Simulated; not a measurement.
# BSiCl (singlet): one geometry, many settings

What do other methods and options give for BSiCl (singlet) at this geometry, and how long do they take?

Program: an electronic-structure code, Gaussian basis. Level of theory: the settings change from run to run. These are calculated values, not measurements.

25 further runs of the same task are left out: 10 that didn't finish, 15 set aside as unsound or not needed. Runs told in other sessions of the task aren't counted.

## Step 1: What is computed

The geometry is a PBE0/def2-TZVP stationary point (not a proven minimum) of the parent state, kept for this charge and spin.

3 atoms, charge 0, spin multiplicity 1.

Atoms are counted from 1 here; the program's logs count them from 0.

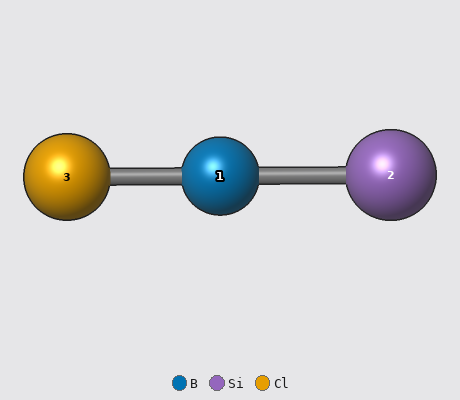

The geometry (boron blue, silicon purple, chlorine amber); atoms are numbered from 1 in the order of the file.

Geometry (Å):

```xyz
3
charge 0, multiplicity 1
B     0.00000    0.00000    0.06370
Si    0.00000    0.00000   -1.81724
Cl    0.00000    0.00000    1.75355
```

## Step 2: CCSD(T)/cc-pVDZ

Input file in.yaml:

```yaml
crystal:
  periodic: [false, false, false]
  atoms:
    - {symbol: B, position_ang: [0.000000, 0.000000, 0.063696]}
    - {symbol: Si, position_ang: [0.000000, 0.000000, -1.817242]}
    - {symbol: Cl, position_ang: [0.000000, 0.000000, 1.753546]}
basis:
  gaussian: {orbitals: cc-pVDZ}
magnetization: {spin_polarized: false}
hamiltonian: {xc: {name: PBE0}}
correlation: {method: ccsd_t, electrons: valence}
output: {forces: true}
```

Launch:

```bash
> dft run in.yaml --threads 1 --pin off --events-out ev --progress --plain --max-ram 2393MiB
```

The log of the run:

```text
Functional definition: PBE0
  name "PBE0"
  cite "Adamo & Barone, J. Chem. Phys. 110, 6158 (1999) doi:10.1063/1.478522"
  cite "Perdew, Burke & Ernzerhof, Phys. Rev. Lett. 77, 3865 (1996) doi:10.1103/PhysRevLett.77.3865"
  parent pbe
  parameter a = 0.25
  parameter kappa = 0.804
  parameter beta = 0.06672455060314922
  exchange = (1 - a)*pbe_x(kappa = kappa, mu = beta*pi^2/3) + a*exact_x
  correlation = pbe_c(beta = beta)
512 factors; integrals over basis functions are off by at most 1.1e-3 eV
mean field evaluation 1: about -21064.4893 eV, gradient 1.3e1 eV
mean field evaluation 2: about -21064.5814 eV, gradient 1.3e1 eV
mean field evaluation 4: about -21065.1745 eV, gradient 2.7e0 eV
mean field evaluation 8: about -21065.2046 eV, gradient 3.9e-2 eV
mean field evaluation 16: about -21065.1294 eV, gradient 3.6e0 eV
mean field -21065.20460786 eV, -774.1319908302 hartree, gradient 2.7e-6 eV, S^2 0.000000; 2 other end points of the search recorded, 0 dependent functions left out; unrestricted orbitals would lower it
mean field evaluation 32: about -21035.7927 eV, gradient 1.1e0 eV
unrestricted determinant -21035.92326190 eV, -773.0559212139 hartree, S^2 1.0143
11 core orbitals not correlated: weight in the atoms' cores, before any rotation towards them, 1.000 or more for the frozen orbitals, at most 0.000 for the correlated occupied ones
reference -21034.68177732 eV, -773.0102974971 hartree; 7, 7 occupied and 32, 32 virtual orbitals, 512 factors
second order -7.86198093 eV of doubles, -0.20064007 eV of singles
cycle   1  -8.42156565 eV  change   -3.7e-1 eV  update   9.6e-2
cycle   2  -8.68734892 eV  change   -2.7e-1 eV  update   3.8e-2
cycle   3  -8.79385536 eV  change   -1.1e-1 eV  update   2.0e-2
cycle   4  -8.79662320 eV  change   -2.8e-3 eV  update   8.2e-3
cycle   5  -8.79749196 eV  change   -8.7e-4 eV  update   4.9e-3
cycle   6  -8.79908657 eV  change   -1.6e-3 eV  update   3.3e-3
cycle   7  -8.79928910 eV  change   -2.0e-4 eV  update   1.8e-3
cycle   8  -8.79983113 eV  change   -5.4e-4 eV  update   7.2e-4
cycle   9  -8.79989575 eV  change   -6.5e-5 eV  update   3.0e-4
cycle  10  -8.79972586 eV  change    1.7e-4 eV  update   1.3e-4
cycle  11  -8.79979679 eV  change   -7.1e-5 eV  update   5.1e-5
cycle  12  -8.79979029 eV  change    6.5e-6 eV  update   1.7e-5
cycle  13  -8.79980328 eV  change   -1.3e-5 eV  update   6.1e-6
cycle  14  -8.79980368 eV  change   -4.0e-7 eV  update   2.5e-6
perturbative correction -0.36538281 eV, -0.0134275707 hartree
the calculation of the forces begins
Total energy: -21043.84696381 eV, -773.3471118884 hartree
Atom 0 at     0.000000     0.000000     0.063696 Å, force     0.000000     0.000000     0.172899 eV/Å
Atom 1 at     0.000000     0.000000    -1.817242 Å, force     0.000000    -0.000000    -1.072971 eV/Å
Atom 2 at     0.000000     0.000000     1.753546 Å, force    -0.000000    -0.000000     0.900071 eV/Å
Dipole moment:    -0.000000    -0.000000     0.235957 e Å
```

It took 3.9 s on 1 thread of Arm Neoverse V1, shared host.

From the report: correlation -9.1652 eV; T1 0.009; largest double amplitude 0.14. The orbitals are Kohn-Sham ones, so correlation energy and T1 don't compare with those on Hartree-Fock orbitals.

## Step 3: CCSD(T) on RHF/cc-pVDZ

in.yaml: that of step 2 with these lines changed.

```diff
@@ -9,4 +9,3 @@
 magnetization: {spin_polarized: false}
-hamiltonian: {xc: {name: PBE0}}
-correlation: {method: ccsd_t, electrons: valence}
-output: {forces: true}
+correlation: {method: ccsd_t, electrons: outside_noble_gas}
+accuracy: high
```

Launched as before.

The log of the run:

```text
Functional definition: HF
  name "HF"
  cite "Fock, Z. Phys. 61, 126 (1930) doi:10.1007/BF01340294"
  parent pbe
  exchange = exact_x
  correlation = 0
993 factors; integrals over basis functions are off by at most 3.7e-9 eV
mean field evaluation 1: about -21034.0532 eV, gradient 1.0e1 eV
mean field evaluation 2: about -21034.2632 eV, gradient 1.1e1 eV
mean field evaluation 4: about -21034.9792 eV, gradient 2.0e0 eV
mean field evaluation 8: about -21035.0211 eV, gradient 2.2e-1 eV
mean field evaluation 16: about -21035.0220 eV, gradient 9.9e-7 eV
mean field evaluation 32: about -21035.0220 eV, gradient 6.2e-3 eV
mean field evaluation 64: about -21020.3988 eV, gradient 4.8e0 eV
mean field -21035.02202591 eV, -773.0228014023 hartree, gradient 4.1e-8 eV, S^2 0.000000; 2 other end points of the search recorded, 0 dependent functions left out; unrestricted orbitals would lower it
11 core orbitals not correlated: weight in the atoms' cores, before any rotation towards them, 1.000 or more for the frozen orbitals, at most 0.000 for the correlated occupied ones
reference -21035.02202591 eV, -773.0228014023 hartree; 7, 7 occupied and 32, 32 virtual orbitals, 993 factors
second order -7.51604153 eV of doubles, -0.00000000 eV of singles
cycle   1  -8.16422558 eV  change   -6.5e-1 eV  update   9.4e-2
cycle   2  -8.48508521 eV  change   -3.2e-1 eV  update   3.7e-2
cycle   3  -8.56298252 eV  change   -7.8e-2 eV  update   2.0e-2
cycle   4  -8.56275126 eV  change    2.3e-4 eV  update   8.1e-3
cycle   5  -8.56421918 eV  change   -1.5e-3 eV  update   4.6e-3
cycle   6  -8.56532674 eV  change   -1.1e-3 eV  update   3.2e-3
cycle   7  -8.56573594 eV  change   -4.1e-4 eV  update   1.8e-3
cycle   8  -8.56632940 eV  change   -5.9e-4 eV  update   7.7e-4
cycle   9  -8.56634006 eV  change   -1.1e-5 eV  update   3.2e-4
cycle  10  -8.56622229 eV  change    1.2e-4 eV  update   1.2e-4
cycle  11  -8.56625943 eV  change   -3.7e-5 eV  update   4.6e-5
cycle  12  -8.56625935 eV  change    7.8e-8 eV  update   1.9e-5
cycle  13  -8.56627378 eV  change   -1.4e-5 eV  update   7.6e-6
cycle  14  -8.56627357 eV  change    2.1e-7 eV  update   3.5e-6
cycle  15  -8.56627076 eV  change    2.8e-6 eV  update   1.3e-6
cycle  16  -8.56627015 eV  change    6.1e-7 eV  update   5.6e-7
cycle  17  -8.56626999 eV  change    1.5e-7 eV  update   2.1e-7
cycle  18  -8.56627008 eV  change   -8.8e-8 eV  update   1.1e-7
cycle  19  -8.56627016 eV  change   -7.8e-8 eV  update   5.6e-8
cycle  20  -8.56627016 eV  change    1.4e-9 eV  update   6.4e-8
cycle  21  -8.56627026 eV  change   -1.1e-7 eV  update   1.1e-7
cycle  22  -8.56627030 eV  change   -3.8e-8 eV  update   3.6e-8
cycle  23  -8.56627031 eV  change   -8.1e-9 eV  update   1.1e-8
cycle  24  -8.56627031 eV  change   -1.4e-9 eV  update   6.0e-9
cycle  25  -8.56627031 eV  change  -9.0e-10 eV  update   4.1e-9
cycle  26  -8.56627031 eV  change   -2.6e-9 eV  update   3.0e-9
cycle  27  -8.56627032 eV  change   -1.1e-9 eV  update   1.5e-9
perturbative correction -0.33452602 eV, -0.0122936045 hartree
Total energy: -21043.92282225 eV, -773.3498996345 hartree
```

It took 1.9 s on 1 thread of Arm Neoverse V1, shared host.

From the report: correlation -8.9008 eV; T1 0.018; largest double amplitude 0.14.

## Step 4: BCCD on UHF/STO-3G

Input file in.yaml:

```yaml
crystal:
  periodic: [false, false, false]
  atoms:
    - {symbol: B, position_ang: [0.000000, 0.000000, 0.063696]}
    - {symbol: Si, position_ang: [0.000000, 0.000000, -1.817242]}
    - {symbol: Cl, position_ang: [0.000000, 0.000000, 1.753546]}
basis:
  gaussian: {orbitals: STO-3G}
magnetization: {spin_polarized: true, initial_magnetization: 0}
correlation: {method: bccd, electrons: outside_noble_gas}
```

Launched as before.

The log of the run:

```text
Functional definition: HF
  name "HF"
  cite "Fock, Z. Phys. 61, 126 (1930) doi:10.1007/BF01340294"
  parent pbe
  exchange = exact_x
  correlation = 0
253 factors; integrals over basis functions are off by at most 4.3e-5 eV
mean field evaluation 1: about -20798.9509 eV, gradient 1.0e1 eV
mean field evaluation 2: about -20798.9713 eV, gradient 1.0e1 eV
mean field evaluation 4: about -20800.0562 eV, gradient 1.4e0 eV
mean field evaluation 8: about -20800.1101 eV, gradient 8.4e-3 eV
mean field evaluation 16: about -20800.6100 eV, gradient 3.9e-1 eV
mean field evaluation 32: about -20801.0648 eV, gradient 4.6e-1 eV
mean field evaluation 64: about -20800.1101 eV, gradient 7.6e-4 eV
mean field evaluation 96: about -20800.6106 eV, gradient 3.0e-1 eV
mean field evaluation 128: about -20800.9975 eV, gradient 6.0e-1 eV
mean field evaluation 160: about -20800.9197 eV, gradient 7.7e-1 eV
mean field evaluation 192: about -20800.1101 eV, gradient 1.6e-2 eV
mean field evaluation 224: about -20800.6151 eV, gradient 6.1e-2 eV
mean field evaluation 256: about -20798.0702 eV, gradient 1.7e-2 eV
mean field evaluation 288: about -20798.1245 eV, gradient 1.4e0 eV
mean field evaluation 320: about -20800.9171 eV, gradient 7.1e-1 eV
mean field evaluation 352: about -20797.5239 eV, gradient 1.3e-2 eV
mean field evaluation 384: about -20800.9304 eV, gradient 2.0e-3 eV
mean field evaluation 416: about -20797.5301 eV, gradient 2.9e-1 eV
mean field evaluation 448: about -20801.0759 eV, gradient 9.6e-3 eV
mean field evaluation 480: about -20799.1916 eV, gradient 7.0e0 eV
mean field evaluation 512: about -20798.0636 eV, gradient 3.3e-1 eV
mean field evaluation 544: about -20798.2177 eV, gradient 2.2e-3 eV
mean field -20801.07585568 eV, -764.4254382208 hartree, gradient 2.7e-6 eV, S^2 1.010990; 19 other end points of the search recorded, 0 dependent functions left out
determinant -20801.07585568 eV, -764.4254382208 hartree, with singles and doubles -20803.72717665 eV, -764.5228724690 hartree
determinant -20800.93036404 eV, -764.4200915016 hartree, with singles and doubles -20803.74217024 eV, -764.5234234736 hartree
determinant -20800.61435161 eV, -764.4084782589 hartree, with singles and doubles -20803.38521526 eV, -764.5103056199 hartree
determinant -20800.11007419 eV, -764.3899464053 hartree, with singles and doubles -20803.41211430 eV, -764.5112941414 hartree
determinant -20798.21767486 eV, -764.3204020127 hartree, with singles and doubles -20801.44220536 eV, -764.4389013230 hartree
determinant -20798.07054485 eV, -764.3149950846 hartree, with singles and doubles -20801.41844231 eV, -764.4380280471 hartree
determinant -20801.07585568 eV, -764.4254382208 hartree, with singles and doubles -20803.75672649 eV, -764.5239584059 hartree
determinant -20800.93036404 eV, -764.4200915016 hartree, with singles and doubles -20803.77570625 eV, -764.5246558991 hartree
determinant -20800.61435161 eV, -764.4084782589 hartree, with singles and doubles -20803.40108366 eV, -764.5108887727 hartree
determinant -20800.11007419 eV, -764.3899464053 hartree, with singles and doubles -20803.41246881 eV, -764.5113071695 hartree
mean field evaluation 576: about -20800.9304 eV, gradient 3.3e-4 eV
11 core orbitals not correlated: weight in the atoms' cores, before any rotation towards them, 1.000 or more for the frozen orbitals, at most 0.000 for the correlated occupied ones
reference -20800.93036403 eV, -764.4200915011 hartree; 7, 7 occupied and 5, 5 virtual orbitals, 253 factors
second order -2.20137497 eV of doubles, -0.00000000 eV of singles
cycle   1  -2.83756200 eV  change    7.8e-3 eV  update   9.0e-3
cycle   2  -2.83457554 eV  change    3.0e-3 eV  update   2.8e-3
cycle   3  -2.83396499 eV  change    6.1e-4 eV  update   4.7e-4
cycle   4  -2.83382151 eV  change    1.4e-4 eV  update   1.2e-4
cycle   5  -2.83383291 eV  change   -1.1e-5 eV  update   5.2e-5
cycle   6  -2.83383516 eV  change   -2.3e-6 eV  update   3.1e-5
cycle   7  -2.83382001 eV  change    1.5e-5 eV  update   2.7e-5
cycle   8  -2.83378163 eV  change    3.8e-5 eV  update   2.2e-5
cycle   9  -2.83373888 eV  change    4.3e-5 eV  update   1.4e-5
cycle  10  -2.83372411 eV  change    1.5e-5 eV  update   6.7e-6
cycle  11  -2.83371907 eV  change    5.0e-6 eV  update   3.0e-6
WARN: the results are in doubt because among natural orbitals full CI differs from the method by +0.271 eV
Total energy: -20803.76408310 eV, -764.5242287560 hartree
In doubt: among natural orbitals full CI differs from the method by +0.271 eV
```

Run time: 1.8 s. Hardware: 1 thread of Arm Neoverse V1, shared host.

From the report: ⟨S²⟩ of the determinant 1.001 (pure singlet: 0.00); correlation -2.8337 eV; largest double amplitude 0.26. The determinant of BCCD (⟨S²⟩ 1.00) is far from a pure spin state, so its energy mixes those of several spin states; that is harmless only where they are near-degenerate. The program marks this result as in doubt; its last lines say why.

## Step 5: BCCD(T)/STO-3G

in.yaml: that of step 4 with these lines changed.

```diff
@@ -9,2 +9,4 @@
 magnetization: {spin_polarized: true, initial_magnetization: 0}
-correlation: {method: bccd, electrons: outside_noble_gas}
+hamiltonian: {xc: {name: PBE}}
+correlation: {method: bccd_t, electrons: outside_noble_gas}
+scf: {lower_state_search: off}
```

Launched as before.

The log of the run:

```text
Functional definition: PBE
  name "PBE"
  cite "Perdew, Burke & Ernzerhof, Phys. Rev. Lett. 77, 3865 (1996) doi:10.1103/PhysRevLett.77.3865"
  parent pbe
  parameter kappa = 0.804
  parameter beta = 0.06672455060314922
  exchange = pbe_x(kappa = kappa, mu = beta*pi^2/3)
  correlation = pbe_c(beta = beta)
these checks for a lower state are left out or cut short: stability, starts, cluster_reference, orbital_swaps, neighbouring_geometries, increment
253 factors; integrals over basis functions are off by at most 4.3e-5 eV
mean field evaluation 1: about -20824.5940 eV, gradient 6.3e0 eV
mean field evaluation 2: about -20824.5785 eV, gradient 6.2e0 eV
mean field evaluation 4: about -20824.9155 eV, gradient 2.4e0 eV
mean field evaluation 8: about -20824.9571 eV, gradient 8.0e-1 eV
mean field evaluation 16: about -20824.9520 eV, gradient 2.1e-6 eV
mean field -20824.95195169 eV, -765.3028685652 hartree, gradient 2.1e-6 eV, S^2 0.000000; 0 other end points of the search recorded, 0 dependent functions left out
11 core orbitals not correlated: weight in the atoms' cores, before any rotation towards them, 0.999 or more for the frozen orbitals, at most 0.000 for the correlated occupied ones
reference -20799.70879471 eV, -764.3751996567 hartree; 7, 7 occupied and 5, 5 virtual orbitals, 253 factors
second order -2.80654160 eV of doubles, -0.23919764 eV of singles
cycle   1  -3.23792337 eV  change   -2.1e-1 eV  update   9.6e-2
cycle   2  -3.44024325 eV  change   -2.0e-1 eV  update   4.2e-2
cycle   3  -3.56448320 eV  change   -1.2e-1 eV  update   2.2e-2
cycle   4  -3.58014667 eV  change   -1.6e-2 eV  update   6.7e-3
cycle   5  -3.58255920 eV  change   -2.4e-3 eV  update   3.4e-3
cycle   6  -3.58216978 eV  change    3.9e-4 eV  update   2.2e-3
cycle   7  -3.58231022 eV  change   -1.4e-4 eV  update   1.8e-3
cycle   8  -3.58262239 eV  change   -3.1e-4 eV  update   1.4e-3
cycle   9  -3.58270537 eV  change   -8.3e-5 eV  update   8.7e-4
cycle  10  -3.58273609 eV  change   -3.1e-5 eV  update   4.6e-4
cycle  11  -3.58272887 eV  change    7.2e-6 eV  update   1.8e-4
cycle  12  -3.58269296 eV  change    3.6e-5 eV  update   5.9e-5
cycle  13  -3.58271393 eV  change   -2.1e-5 eV  update   1.8e-5
cycle  14  -3.58270981 eV  change    4.1e-6 eV  update   5.1e-6
perturbative correction -0.08628029 eV, -0.0031707421 hartree
Total energy: -20803.37778481 eV, -764.5100325559 hartree
Checks for a lower state left out: stability, starts, cluster_reference, orbital_swaps, neighbouring_geometries, increment
```

Run time: 0.84 s. Hardware: 1 thread of Arm Neoverse V1, shared host.

From the report: ⟨S²⟩ of the determinant 0.000 (pure singlet: 0.00); correlation -3.6690 eV; largest double amplitude 0.26.

## Step 6: CCSD(T) on RHF/cc-pVDZ

Input file in.yaml:

```yaml
crystal:
  periodic: [false, false, false]
  atoms:
    - {symbol: B, position_ang: [0.000000, 0.000000, 0.063696]}
    - {symbol: Si, position_ang: [0.000000, 0.000000, -1.817242]}
    - {symbol: Cl, position_ang: [0.000000, 0.000000, 1.753546]}
basis:
  gaussian: {orbitals: cc-pVDZ}
magnetization: {spin_polarized: false}
hamiltonian: {pseudopotentials: {relativity: none}}
correlation: {method: ccsd_t, electrons: all}
scf: {omitted_lower_state_checks: [cluster_reference]}
output: {forces: true}
```

Launched as before.

The log of the run:

```text
Functional definition: HF
  name "HF"
  cite "Fock, Z. Phys. 61, 126 (1930) doi:10.1007/BF01340294"
  parent pbe
  exchange = exact_x
  correlation = 0
these checks for a lower state are left out or cut short: cluster_reference
512 factors; integrals over basis functions are off by at most 1.1e-3 eV
mean field evaluation 1: about -21034.0661 eV, gradient 1.0e1 eV
mean field evaluation 2: about -21034.2646 eV, gradient 1.1e1 eV
mean field evaluation 4: about -21034.9796 eV, gradient 2.0e0 eV
mean field evaluation 8: about -21035.0211 eV, gradient 2.2e-1 eV
mean field evaluation 16: about -21034.5016 eV, gradient 8.2e0 eV
mean field evaluation 32: about -21035.0220 eV, gradient 5.2e-6 eV
mean field -21035.02199806 eV, -773.0228003787 hartree, gradient 5.2e-6 eV, S^2 0.000000; 2 other end points of the search recorded, 0 dependent functions left out; unrestricted orbitals would lower it
reference -21035.02199806 eV, -773.0228003787 hartree; 18, 18 occupied and 32, 32 virtual orbitals, 512 factors
second order -7.91085196 eV of doubles, -0.00000000 eV of singles
cycle   1  -8.51753146 eV  change   -6.1e-1 eV  update   9.4e-2
cycle   2  -8.83755582 eV  change   -3.2e-1 eV  update   3.7e-2
cycle   3  -8.91638139 eV  change   -7.9e-2 eV  update   2.0e-2
cycle   4  -8.91490060 eV  change    1.5e-3 eV  update   8.0e-3
cycle   5  -8.91669737 eV  change   -1.8e-3 eV  update   4.5e-3
cycle   6  -8.91791019 eV  change   -1.2e-3 eV  update   3.1e-3
cycle   7  -8.91806009 eV  change   -1.5e-4 eV  update   1.7e-3
cycle   8  -8.91869714 eV  change   -6.4e-4 eV  update   7.6e-4
cycle   9  -8.91874354 eV  change   -4.6e-5 eV  update   3.1e-4
cycle  10  -8.91860325 eV  change    1.4e-4 eV  update   1.2e-4
cycle  11  -8.91864534 eV  change   -4.2e-5 eV  update   4.5e-5
cycle  12  -8.91864634 eV  change   -1.0e-6 eV  update   1.8e-5
cycle  13  -8.91866128 eV  change   -1.5e-5 eV  update   7.3e-6
cycle  14  -8.91866177 eV  change   -5.0e-7 eV  update   3.4e-6
cycle  15  -8.91865950 eV  change    2.3e-6 eV  update   1.3e-6
perturbative correction -0.34804590 eV, -0.0127904510 hartree
the calculation of the forces begins
Total energy: -21044.28870346 eV, -773.3633455211 hartree
Atom 0 at     0.000000     0.000000     0.063696 Å, force     0.000000    -0.000000     0.203854 eV/Å
Atom 1 at     0.000000     0.000000    -1.817242 Å, force     0.000000    -0.000000    -1.016925 eV/Å
Atom 2 at     0.000000     0.000000     1.753546 Å, force    -0.000000     0.000000     0.813071 eV/Å
Dipole moment:     0.000000     0.000000     0.234802 e Å
Checks for a lower state left out: cluster_reference
```

Run time: 9 s. Hardware: 1 thread of Arm Neoverse V1, shared host.

From the report: correlation -9.2667 eV; T1 0.011; largest double amplitude 0.14.

## Step 7: CASSCF(2,5)/cc-pVDZ

Input file in.yaml:

```yaml
crystal:
  periodic: [false, false, false]
  atoms:
    - {symbol: B, position_ang: [0.000000, 0.000000, 0.063696]}
    - {symbol: Si, position_ang: [0.000000, 0.000000, -1.817242]}
    - {symbol: Cl, position_ang: [0.000000, 0.000000, 1.753546]}
basis:
  gaussian: {orbitals: cc-pVDZ}
correlation: {active_space: {window: {electrons: 2, orbitals: 5}, states: [{multiplicity: 1, weights: [0.5, 0.5]}, {multiplicity: 3, weights: [1]}], root: 0}}
accuracy: high
output: {forces: true}
```

Launched as before.

The log of the run:

```text
Functional definition: HF
  name "HF"
  cite "Fock, Z. Phys. 61, 126 (1930) doi:10.1007/BF01340294"
  parent pbe
  exchange = exact_x
  correlation = 0
993 factors; integrals over basis functions are off by at most 3.7e-9 eV
mean field evaluation 1: about -21034.0532 eV, gradient 1.0e1 eV
mean field evaluation 2: about -21034.2632 eV, gradient 1.1e1 eV
mean field evaluation 4: about -21034.9792 eV, gradient 2.0e0 eV
mean field evaluation 8: about -21035.0211 eV, gradient 2.2e-1 eV
mean field evaluation 16: about -21035.0220 eV, gradient 9.9e-7 eV
mean field evaluation 32: about -21034.4949 eV, gradient 8.2e0 eV
mean field -21035.02202591 eV, -773.0228014023 hartree, gradient 4.1e-8 eV, S^2 0.000000; 2 other end points of the search recorded, 0 dependent functions left out
reference -21035.02202591 eV, -773.0228014023 hartree; 18, 18 occupied and 32, 32 virtual orbitals, 993 factors
state -21035.81493150 eV, -773.0519401451 hartree
state -21035.78975197 eV, -773.0510148143 hartree
state -21036.39264681 eV, -773.0731707911 hartree
the calculation of the forces begins
Total energy: -21035.81493150 eV, -773.0519401451 hartree
Atom 0 at     0.000000     0.000000     0.063696 Å, force     0.000000     0.000000    -0.161162 eV/Å
Atom 1 at     0.000000     0.000000    -1.817242 Å, force    -0.000000     0.000000    -0.675545 eV/Å
Atom 2 at     0.000000     0.000000     1.753546 Å, force    -0.000000    -0.000000     0.836707 eV/Å
Dipole moment:    -0.000000    -0.000000     0.174164 e Å
```

Wall time 4.8 s (1 thread of Arm Neoverse V1, shared host).

From the report: 25 determinants; active occupations (of the averaged states) 1.00, 0.94, 0.03, 0.03, 0.00.

(Continued in part 2 of 2.)
